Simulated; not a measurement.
System: Pt₃Pb, space group Pm-3m (No. 221).

Structure:
```xyz
4
Lattice="4.0580 0.0000 0.0000 0.0000 4.0580 0.0000 0.0000 0.0000 4.0580" Properties=species:S:1:pos:R:3 pbc="T T T"
Pt    0.0000    2.0290    2.0290
Pt    2.0290    0.0000    2.0290
Pt    2.0290    2.0290    0.0000
Pb    0.0000    0.0000    0.0000
```

One of the inputs:
```
crystal:
  lattice:
    - [4.0848749554, 0.0, 0.0]
    - [0.0, 4.0848749554, 0.0]
    - [0.0, 0.0, 4.0848749554]
  atoms:
    - { symbol: Pt, position: [0.0, 0.5, 0.5] }
    - { symbol: Pt, position: [0.5, 0.0, 0.5] }
    - { symbol: Pt, position: [0.5, 0.5, 0.0] }
    - { symbol: Pb, position: [0.0, 0.0, 0.0] }
kpoints:
  mp_grid: { grid: [9, 9, 9] }
scf:
  occupations: { method: fermi_dirac, width: 0.03 }
hamiltonian:
  xc: lda
  pseudopotentials: { kind: all_electron, datasets: crystal }
output:
  forces: true
  stress: true
  eigenvalues: true
  efg: { contact_densities: true }
```

Command:
```bash
dft run input.yaml --threads 1 --pin off --max-ram 4096MiB --backend cpu --events-out ev --progress --plain --runs-dir out
```

How it was computed, with an electronic-structure code: periodic Kohn-Sham DFT of a crystal at fixed atoms, scaled to the stated factor times the given cell; pressure positive in compression. Level: LDA, no spin-orbit coupling.

method all-electron PAW; relativity scalar; k mesh 9×9×9; occupations Fermi–Dirac; smearing width 0.03 eV; nucleus Gaussian.

V(given) is 16.71 Å³/atom.

Predict the pressure and largest field gradient Vzz against V/V(given). The V/V(given) takes the values 0.96, 0.99, 1.02, 1.06.

The pressure falls from 6.5 GPa at V/V(given) 0.96 to −12.9 GPa at 1.06, and changes sign near 0.99. The largest field gradient Vzz rises from −17.470 1e21 V/m² at V/V(given) 0.96 to −14.007 1e21 V/m² at 1.06.

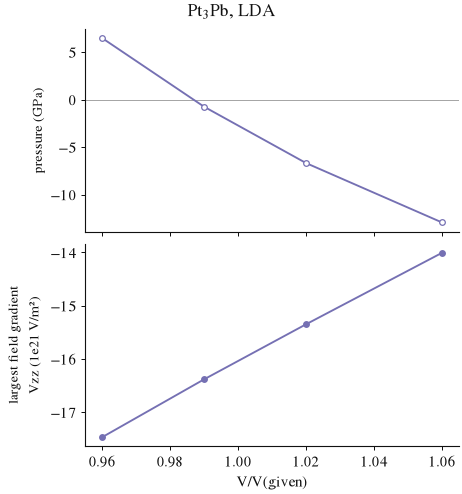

Limits of the calculation: field gradient without spin-orbit coupling on heavy atoms; no gap: field gradients move with the k mesh; no spin-orbit coupling on heavy atoms.

Run times: 4 timed runs behind this (inputs of 4 atoms) took 15 to 20 s of wall time each, on one thread of Arm Neoverse V1. The hosts were shared with other jobs. The program was a development build.
